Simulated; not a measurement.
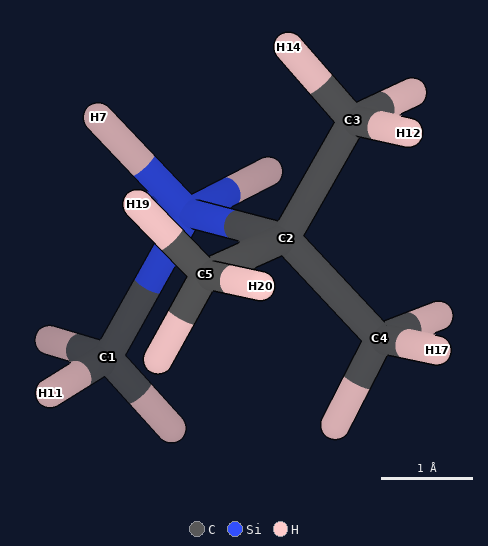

The structure as given in the input (stick view, seen at a tilt; atoms are numbered from 1 in the order of the input). Bond lengths as drawn: C–C 1.53 Å, C–H 1.09 Å, C–Si 1.90 to 1.92 Å and H–Si 1.47 Å.

Run report: C5H14Si, geometry relaxation

The run: geometry relaxation of C5H14Si. Method and program: RKS PBE-D4/def2-SVP.

The geometry: GFN2-xTB start. Figures and captions count atoms from 1; the log counts them from 0 in places.

### Input file
```yaml
crystal:
  periodic: [false, false, false]
  atoms:
    - {symbol: C, position_ang: [0.011260, 2.553600, 0.018390]}
    - {symbol: C, position_ang: [-0.009520, -0.600950, -0.009830]}
    - {symbol: C, position_ang: [0.758840, -1.837400, 0.457480]}
    - {symbol: C, position_ang: [-0.073030, -0.611640, -1.537940]}
    - {symbol: C, position_ang: [-1.433880, -0.673110, 0.543230]}
    - {symbol: Si, position_ang: [0.881060, 0.979080, 0.622110]}
    - {symbol: H, position_ang: [0.889450, 0.955310, 2.092270]}
    - {symbol: H, position_ang: [2.266080, 0.970590, 0.130040]}
    - {symbol: H, position_ang: [0.038580, 2.636960, -1.064010]}
    - {symbol: H, position_ang: [0.499020, 3.433440, 0.425570]}
    - {symbol: H, position_ang: [-1.029410, 2.584480, 0.327170]}
    - {symbol: H, position_ang: [0.268290, -2.747740, 0.111620]}
    - {symbol: H, position_ang: [1.774490, -1.831000, 0.068160]}
    - {symbol: H, position_ang: [0.812570, -1.872820, 1.543440]}
    - {symbol: H, position_ang: [0.925690, -0.560970, -1.967690]}
    - {symbol: H, position_ang: [-0.649380, 0.232760, -1.910280]}
    - {symbol: H, position_ang: [-0.548060, -1.526470, -1.893800]}
    - {symbol: H, position_ang: [-2.026170, 0.175270, 0.206040]}
    - {symbol: H, position_ang: [-1.427190, -0.675000, 1.631670]}
    - {symbol: H, position_ang: [-1.928710, -1.584400, 0.206370]}
basis:
  gaussian: {orbitals: def2-SVP}
hamiltonian: {xc: pbe, dispersion: d4}
scf: {lower_state_search: "off"}
output: {orbitals: {seedname: orbitals}}
relax: {f_tol: 0.02, max_steps: 100}
```

Run on 4 threads of Arm Neoverse V1, 23 GiB of memory available, shared host.

Command:
```bash
dft run in.yaml --threads 4 --pin off --events-out ev --progress --plain --max-ram 4787MiB
```

### The program's output
```
Functional definition: PBE
  name "PBE"
  cite "Perdew, Burke & Ernzerhof, Phys. Rev. Lett. 77, 3865 (1996) doi:10.1103/PhysRevLett.77.3865"
  parent pbe
  parameter kappa = 0.804
  parameter beta = 0.06672455060314922
  exchange = pbe_x(kappa = kappa, mu = beta*pi^2/3)
  correlation = pbe_c(beta = beta)
these checks for a lower state are left out or cut short: stability, starts, cluster_reference, orbital_swaps, neighbouring_geometries, increment
1798 factors; their error is unknown
mean field evaluation 1: about -13252.8972 eV, gradient 8.9e1 eV
mean field evaluation 2: about -13218.9884 eV, gradient 1.4e2 eV
mean field evaluation 4: about -13272.8082 eV, gradient 1.1e1 eV
mean field evaluation 8: about -13273.0705 eV, gradient 2.2e-1 eV
mean field evaluation 16: about -13272.9822 eV, gradient 6.5e-4 eV
mean field -13272.98215288 eV, -487.7730973679 hartree, gradient 3.9e-6 eV, S^2 0.000000; 0 other end points of the search recorded, 0 dependent functions left out
the calculation of the forces begins
reference -13272.98219329 eV, -487.7730988531 hartree; 29, 29 occupied and 129, 129 virtual orbitals, 1798 factors
relax step   1: F+E_penalty+E_count = -13273.46196034 eV  Δ(F+E_penalty+E_count) = +0.000e0 eV  max|allowed force component| = 8.420e-1 eV/Å  Δτ_max = 0.0000 Å  (19 SCF iters, accepted)
these checks for a lower state are left out or cut short: stability, starts, cluster_reference, orbital_swaps, neighbouring_geometries, increment
1798 factors; their error is unknown
mean field -13273.12513199 eV, -487.7783517534 hartree, gradient 1.0e-6 eV, S^2 0.000000; 0 other end points of the search recorded, 0 dependent functions left out
the calculation of the forces begins
reference -13273.12517270 eV, -487.7783532494 hartree; 29, 29 occupied and 129, 129 virtual orbitals, 1798 factors
relax step   2: F+E_penalty+E_count = -13273.60274465 eV  Δ(F+E_penalty+E_count) = -1.408e-1 eV  max|allowed force component| = 2.404e-1 eV/Å  Δτ_max = 0.0424 Å  (19 SCF iters, accepted)
these checks for a lower state are left out or cut short: stability, starts, cluster_reference, orbital_swaps, neighbouring_geometries, increment
1798 factors; their error is unknown
mean field evaluation 32: about -13273.2294 eV, gradient 4.8e-3 eV
mean field -13273.13923019 eV, -487.7788698526 hartree, gradient 1.1e-6 eV, S^2 0.000000; 0 other end points of the search recorded, 0 dependent functions left out
the calculation of the forces begins
reference -13273.13927101 eV, -487.7788713528 hartree; 29, 29 occupied and 129, 129 virtual orbitals, 1798 factors
relax step   3: F+E_penalty+E_count = -13273.61528615 eV  Δ(F+E_penalty+E_count) = -1.254e-2 eV  max|allowed force component| = 7.929e-2 eV/Å  Δτ_max = 0.0283 Å  (20 SCF iters, accepted)
these checks for a lower state are left out or cut short: stability, starts, cluster_reference, orbital_swaps, neighbouring_geometries, increment
1798 factors; their error is unknown
mean field -13273.13942078 eV, -487.7788768567 hartree, gradient 2.2e-6 eV, S^2 0.000000; 0 other end points of the search recorded, 0 dependent functions left out
the calculation of the forces begins
reference -13273.13946160 eV, -487.7788783568 hartree; 29, 29 occupied and 129, 129 virtual orbitals, 1798 factors
relax step   4: F+E_penalty+E_count = -13273.61566447 eV  Δ(F+E_penalty+E_count) = -3.783e-4 eV  max|allowed force component| = 1.631e-2 eV/Å  Δτ_max = 0.0074 Å  (12 SCF iters, accepted)
```

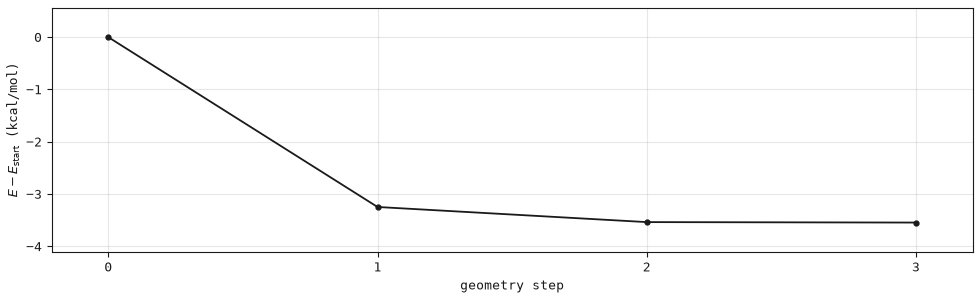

Progress of the relaxation, step by step (the first geometry is step 0 here and step 1 in the log).

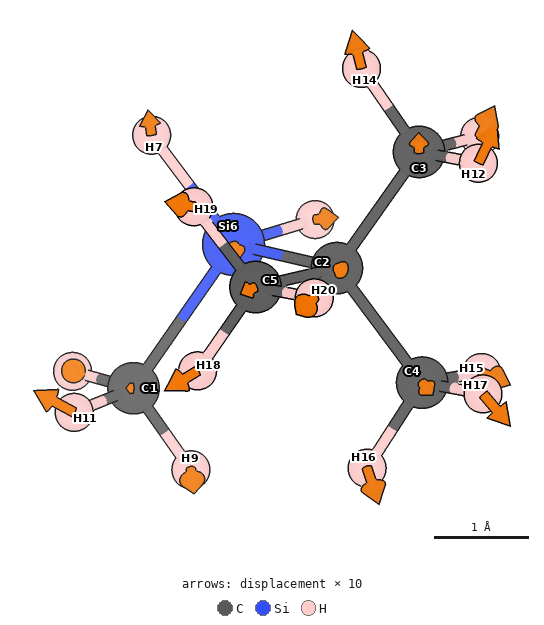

The starting structure with the displacements as orange arrows, magnified 10 times (ball-and-stick view, seen at a tilt). The two geometries are laid on each other by the best rigid fit. After 3 geometry steps the energy has fallen by 3.54 kcal/mol. Largest force component: 0.84 eV/Å at the start, 0.016 eV/Å at the end. The atom that moves furthest after the best rigid fit is H11 (0.052 Å). By element the largest moves are H 0.052 Å, Si 0.024 Å, C 0.024 Å. Distances before and after: Si6–H7 1.470 → 1.511 Å, C1–H10 1.085 → 1.109 Å, C2–C3 1.529 → 1.540 Å. (Atoms are counted from 1 in the order of the input.)

```
Total energy: -13273.61570528 eV, -487.7963799893 hartree
Atom 0 at     0.006113     2.558540     0.024301 Å, force     0.007721    -0.016309     0.008524 eV/Å
Atom 1 at    -0.019371    -0.616385    -0.018680 Å, force    -0.006131    -0.002353    -0.003702 eV/Å
Atom 2 at     0.777185    -1.839725     0.472820 Å, force    -0.006478     0.007581    -0.002510 eV/Å
Atom 3 at    -0.063374    -0.605293    -1.558492 Å, force     0.001303    -0.002987     0.011975 eV/Å
Atom 4 at    -1.450896    -0.662954     0.548659 Å, force     0.011149    -0.001126    -0.006281 eV/Å
Atom 5 at     0.862751     0.973317     0.607366 Å, force    -0.003427     0.009415    -0.002683 eV/Å
Atom 6 at     0.896711     0.943417     2.117399 Å, force     0.002053    -0.000243    -0.002943 eV/Å
Atom 7 at     2.290532     0.961605     0.113824 Å, force    -0.003242     0.001633    -0.000578 eV/Å
Atom 8 at     0.004660     2.628109    -1.082471 Å, force    -0.002179     0.002292     0.002285 eV/Å
Atom 9 at     0.528875     3.452864     0.419955 Å, force    -0.001553     0.000403    -0.002162 eV/Å
Atom 10 at    -1.045499     2.597729     0.374415 Å, force     0.002142     0.002432    -0.000993 eV/Å
Atom 11 at     0.292147    -2.782626     0.133286 Å, force     0.001398     0.000943     0.001141 eV/Å
Atom 12 at     1.815682    -1.841632     0.080608 Å, force    -0.001830    -0.000108     0.001474 eV/Å
Atom 13 at     0.834808    -1.877930     1.580876 Å, force    -0.000077     0.000189    -0.001910 eV/Å
Atom 14 at     0.953689    -0.560529    -2.001605 Å, force    -0.001972    -0.000134     0.000695 eV/Å
Atom 15 at    -0.642551     0.255621    -1.953048 Å, force     0.001312    -0.002245    -0.000126 eV/Å
Atom 16 at    -0.550353    -1.530717    -1.940208 Å, force     0.000775     0.001052    -0.000977 eV/Å
Atom 17 at    -2.061627     0.201172     0.212791 Å, force     0.000749    -0.001900     0.000248 eV/Å
Atom 18 at    -1.455629    -0.669319     1.658787 Å, force    -0.000887     0.000330    -0.002336 eV/Å
Atom 19 at    -1.973874    -1.585277     0.209426 Å, force    -0.000824     0.001133     0.000859 eV/Å
Dipole moment:    -0.128399     0.012440    -0.089443 e Å
Checks for a lower state left out: stability, starts, cluster_reference, orbital_swaps, neighbouring_geometries, increment
```

### Trajectory as extended XYZ (Å, eV, eV/Å), 4 frames, from step=1 to step=4
```
20
Properties=species:S:1:pos:R:3:forces:R:3 step=1 energy=-13273.46196
C     0.0113    2.5536    0.0184    0.3750  -0.6373   0.2591
C    -0.0095   -0.6009   -0.0098   -0.1035  -0.2238  -0.0642
C     0.7588   -1.8374    0.4575   -0.0694   0.5959  -0.0363
C    -0.0730   -0.6116   -1.5379    0.1700   0.2624   0.5399
C    -1.4339   -0.6731    0.5432    0.5555   0.2947  -0.0495
Si    0.8811    0.9791    0.6221   -0.8420   0.0617  -0.5810
H     0.8894    0.9553    2.0923    0.0474  -0.0141   0.7096
H     2.2661    0.9706    0.1300    0.6927  -0.0100  -0.2016
H     0.0386    2.6370   -1.0640    0.0518   0.0037  -0.7853
H     0.4990    3.4334    0.4256    0.3793   0.6599   0.3146
H    -1.0294    2.5845    0.3272   -0.7447  -0.0330   0.2617
H     0.2683   -2.7477    0.1116   -0.3161  -0.6165  -0.2199
H     1.7745   -1.8310    0.0682    0.7280  -0.1031  -0.2317
H     0.8126   -1.8728    1.5434    0.0814  -0.1281   0.7529
H     0.9257   -0.5610   -1.9677    0.6342   0.0230  -0.3991
H    -0.6494    0.2328   -1.9103   -0.3765   0.5407  -0.3594
H    -0.5481   -1.5265   -1.8938   -0.3149  -0.5963  -0.2482
H    -2.0262    0.1753    0.2060   -0.4963   0.5326  -0.1735
H    -1.4272   -0.6750    1.6317   -0.1089  -0.0145   0.7346
H    -1.9287   -1.5844    0.2064   -0.3430  -0.5981  -0.2228
20
Properties=species:S:1:pos:R:3:forces:R:3 step=2 energy=-13273.60275
C     0.0043    2.5509    0.0171    0.1152  -0.2056   0.0790
C    -0.0207   -0.6227   -0.0184    0.0932   0.1876   0.0668
C     0.7792   -1.8429    0.4713   -0.1488   0.1783  -0.0910
C    -0.0635   -0.5977   -1.5565   -0.0147  -0.0534   0.2404
C    -1.4484   -0.6583    0.5555    0.2188  -0.0429  -0.1110
Si    0.8607    0.9660    0.6075   -0.2012   0.0590  -0.1364
H     0.8875    0.9400    2.1048    0.0114  -0.0022   0.2183
H     2.2767    0.9548    0.1201    0.2117   0.0026  -0.0682
H     0.0241    2.6250   -1.0828   -0.0004   0.0151  -0.2039
H     0.5112    3.4413    0.4249    0.0945   0.1598   0.0741
H    -1.0479    2.5811    0.3456   -0.1948   0.0072   0.0629
H     0.2936   -2.7763    0.1300   -0.0745  -0.2183  -0.0525
H     1.8109   -1.8412    0.0791    0.1846  -0.0069  -0.0722
H     0.8367   -1.8808    1.5729    0.0083  -0.0147   0.1995
H     0.9484   -0.5505   -1.9953    0.1772   0.0034  -0.0835
H    -0.6401    0.2620   -1.9393   -0.1060   0.1451  -0.0806
H    -0.5483   -1.5170   -1.9351   -0.0974  -0.1755  -0.1258
H    -2.0500    0.2044    0.2207   -0.1190   0.1453  -0.0593
H    -1.4469   -0.6632    1.6594   -0.0062  -0.0056   0.1931
H    -1.9675   -1.5748    0.2185   -0.1519  -0.1781  -0.0498
20
Properties=species:S:1:pos:R:3:forces:R:3 step=3 energy=-13273.61529
C     0.0078    2.5601    0.0233    0.0089  -0.0234   0.0099
C    -0.0186   -0.6139   -0.0176   -0.0411  -0.0793  -0.0280
C     0.7759   -1.8397    0.4712    0.0109   0.0125   0.0080
C    -0.0655   -0.6065   -1.5578    0.0154   0.0231   0.0117
C    -1.4509   -0.6657    0.5486    0.0163   0.0254   0.0074
Si    0.8645    0.9753    0.6094   -0.0117   0.0222  -0.0072
H     0.8978    0.9490    2.1200   -0.0019  -0.0079  -0.0122
H     2.2936    0.9658    0.1182   -0.0127  -0.0063  -0.0011
H     0.0118    2.6292   -1.0839   -0.0057   0.0055   0.0162
H     0.5279    3.4549    0.4222   -0.0091  -0.0066  -0.0083
H    -1.0458    2.5965    0.3692    0.0147   0.0060  -0.0080
H     0.2899   -2.7823    0.1307    0.0049   0.0191   0.0041
H     1.8142   -1.8413    0.0782   -0.0007  -0.0066   0.0056
H     0.8339   -1.8786    1.5793    0.0041  -0.0059  -0.0027
H     0.9514   -0.5616   -2.0012   -0.0051   0.0002  -0.0066
H    -0.6451    0.2544   -1.9517    0.0023  -0.0037  -0.0077
H    -0.5528   -1.5325   -1.9391    0.0077   0.0137   0.0167
H    -2.0621    0.1983    0.2134   -0.0069  -0.0028   0.0042
H    -1.4548   -0.6728    1.6588   -0.0086   0.0005  -0.0026
H    -1.9733   -1.5886    0.2087    0.0179   0.0141   0.0007
20
Properties=species:S:1:pos:R:3:forces:R:3 step=4 energy=-13273.61566
C     0.0061    2.5585    0.0243    0.0077  -0.0163   0.0085
C    -0.0194   -0.6164   -0.0187   -0.0061  -0.0024  -0.0037
C     0.7772   -1.8397    0.4728   -0.0065   0.0076  -0.0025
C    -0.0634   -0.6053   -1.5585    0.0013  -0.0030   0.0120
C    -1.4509   -0.6630    0.5487    0.0111  -0.0011  -0.0063
Si    0.8628    0.9733    0.6074   -0.0034   0.0094  -0.0027
H     0.8967    0.9434    2.1174    0.0021  -0.0002  -0.0029
H     2.2905    0.9616    0.1138   -0.0032   0.0016  -0.0006
H     0.0047    2.6281   -1.0825   -0.0022   0.0023   0.0023
H     0.5289    3.4529    0.4200   -0.0016   0.0004  -0.0022
H    -1.0455    2.5977    0.3744    0.0021   0.0024  -0.0010
H     0.2921   -2.7826    0.1333    0.0014   0.0009   0.0011
H     1.8157   -1.8416    0.0806   -0.0018  -0.0001   0.0015
H     0.8348   -1.8779    1.5809   -0.0001   0.0002  -0.0019
H     0.9537   -0.5605   -2.0016   -0.0020  -0.0001   0.0007
H    -0.6426    0.2556   -1.9530    0.0013  -0.0022  -0.0001
H    -0.5504   -1.5307   -1.9402    0.0008   0.0011  -0.0010
H    -2.0616    0.2012    0.2128    0.0007  -0.0019   0.0002
H    -1.4556   -0.6693    1.6588   -0.0009   0.0003  -0.0023
H    -1.9739   -1.5853    0.2094   -0.0008   0.0011   0.0009
```

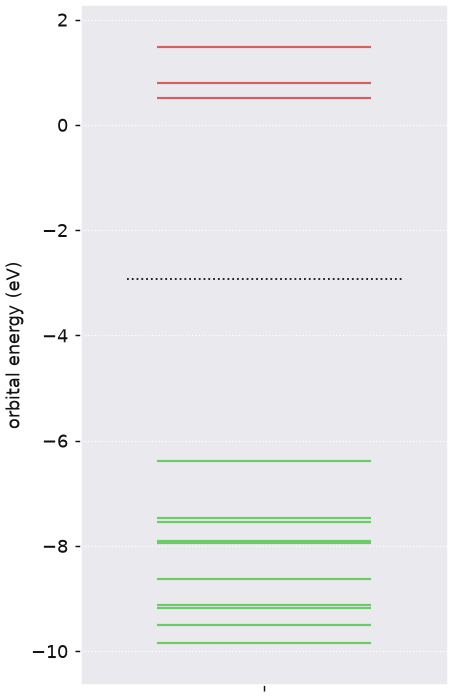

Orbital energies near the frontier; the dotted line parts filled from empty levels, and levels within 0.02 eV of each other stand side by side. Highest filled −6.38 eV, lowest empty 0.51 eV, 6.89 eV apart.

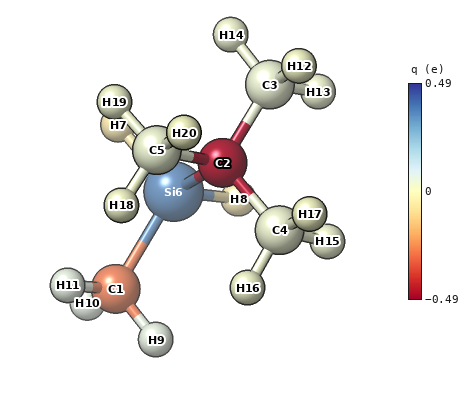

Mulliken charges, as the colour of each atom (ball-and-stick view, seen at a tilt; atoms are numbered from 1 in the order of the input; Mulliken charges depend strongly on the basis). By element: C −0.47 to +0.04, Si +0.37 and H −0.07 to +0.07 e.

### Summary

- outcome: converged
- total energy: −13273.6157 eV
- mean-field energy: −13273.1395 eV
- dispersion energy: −0.4762 eV
- HOMO: −6.38 eV
- LUMO: 0.51 eV
- largest force (length of the vector) at the end: 0.020 eV/Å
- dipole moment: 0.75 D
- wall time: 6.5 s (CPU time 24 s)
- peak memory: 0.22 GiB
